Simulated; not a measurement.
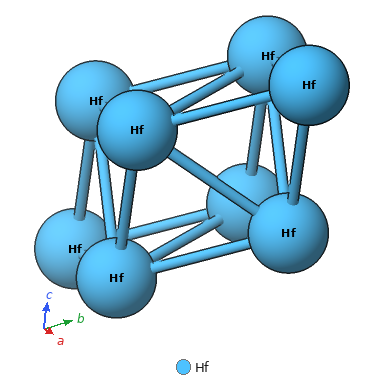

System: Hf, space group Fm-3m (No. 225). The picture shows the cell.

The given structure:
```yaml
crystal:
  lattice:
    - [0.00000, 2.22000, 2.22000]
    - [2.22000, 0.00000, 2.22000]
    - [2.22000, 2.22000, 0.00000]
  atoms:
    - { symbol: Hf, position: [0.00000, 0.00000, 0.00000] }
```

How it was computed, with an electronic-structure code: biaxial strain in the xy plane and strain along z of a crystal, fractional coordinates fixed, by plane-wave density functional theory with PAW datasets, free energies less that of the undisturbed cell, pressure positive in compression. Level: PBEsol, no spin polarisation.

| setting | value |
| --- | --- |
| wave cutoff | 420 eV |
| k mesh | 18×18×18 |
| occupations | Gaussian |
| smearing width | 0.15 eV |
| k shift | (0, 0, 0) (mesh steps) |
| start | as given |

What does the calculation give for the map of the energy change and pressure over strain zz and strain xx = yy? The grid: strain zz −0.08, −0.04, 0, 0.04, 0.08 ; strain xx = yy −0.08, −0.04, 0, 0.04, 0.08.

At the origin the energy is lower than all eight neighbouring grid points, so a minimum lies at or close to the given structure. The energy change is least, 0 meV/atom, at strain zz of 0 and strain xx = yy of 0, and largest, 448 meV/atom, at strain zz of −0.08 and strain xx = yy of −0.08. Near the origin the softest direction lies along strain zz, turned by about 24° so that strain xx = yy takes the opposite sign; the curvature across the valley is 8.5 times that along it. The pressure is least, −17.49 GPa, at strain zz of 0.08 and strain xx = yy of 0.08, and largest, 37.99 GPa, at strain zz of −0.08 and strain xx = yy of −0.08.

Energy change (meV/atom); rows strain xx = yy, columns strain zz:
```
       -0.08  -0.04    0  0.04  0.08
-0.08    448    298  194   129    98
-0.04    178     87   36    20    33
    0     49      8    0    23    72
 0.04     30     33   62   118   196
 0.08     99    140  203   286   389
```

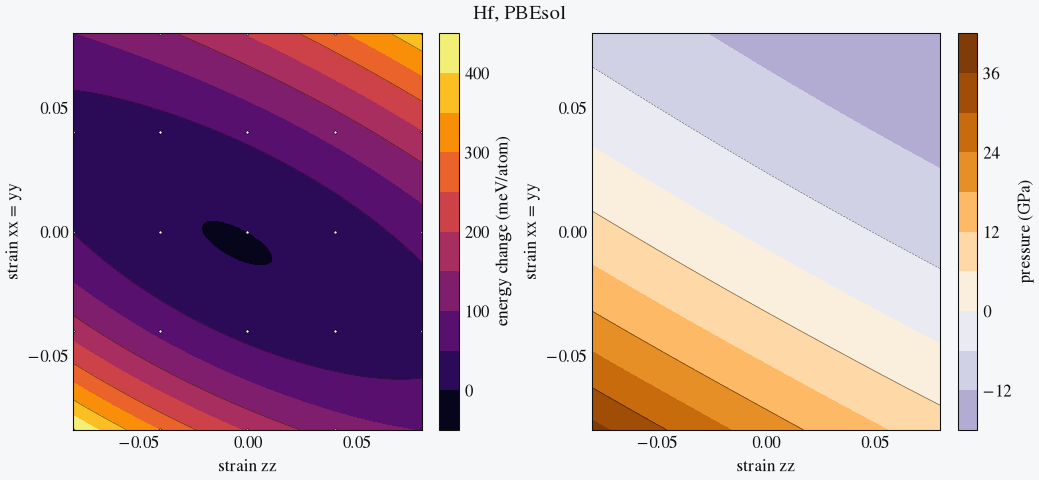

Limits of the calculation: reference crystal is not relaxed.

Timing: 25 of the runs behind this (PBEsol single point) took 2.9 to 17 s of wall time each (median 10 s), on one thread of Arm Neoverse V1 or Arm Neoverse V2. Launch command: `dft run input.yaml --threads 1 --pin off --max-ram 2560MiB --backend cpu --events-out ev --progress --plain --runs-dir out`. The hosts were shared, so the times are rough. The program was a development build.
